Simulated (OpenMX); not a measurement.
```
H
1.0
     3.38307    0.00000    0.00000
     0.00000    3.38307    0.00000
     0.00000    0.00000    4.11695
H
4
Direct
  0.00000 0.00000 0.09014
  0.50000 0.50000 0.59014
  0.00000 0.00000 0.90986
  0.50000 0.50000 0.40986
```

Space group I4/mmm; a structure from a database of computed crystals, not necessarily the ambient phase; not relaxed (largest force 0.5 eV/Å).

Computed with OpenMX 3.8.5, Kohn-Sham DFT of a periodic cell, PBE with D3(BJ), spin-orbit coupling, OpenMX 2013 PBE set.

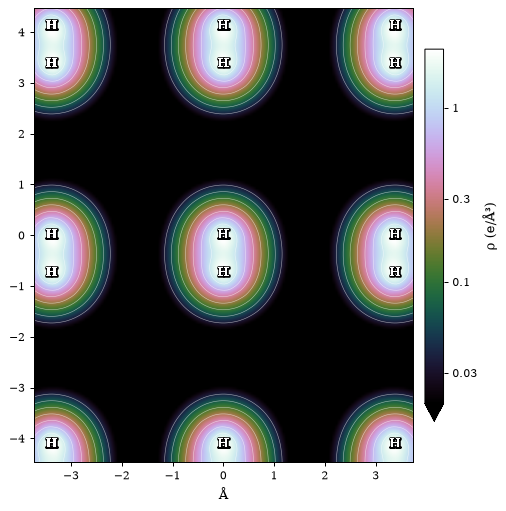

H. Valence electron density on the (100) plane of the conventional cell.

### Read the bonding off the picture.

- The plane passes through H nuclei.
- H–H (0.74 Å): ρ is about 1.7 e/Å³ halfway.
- Between the atoms the lowest density in this plane is 0.003 e/Å³.

The OpenMX run behind this (2 atoms in its input) took 7.5 s of wall time on one thread of Arm Neoverse N1. The host was shared, so the time is rough.
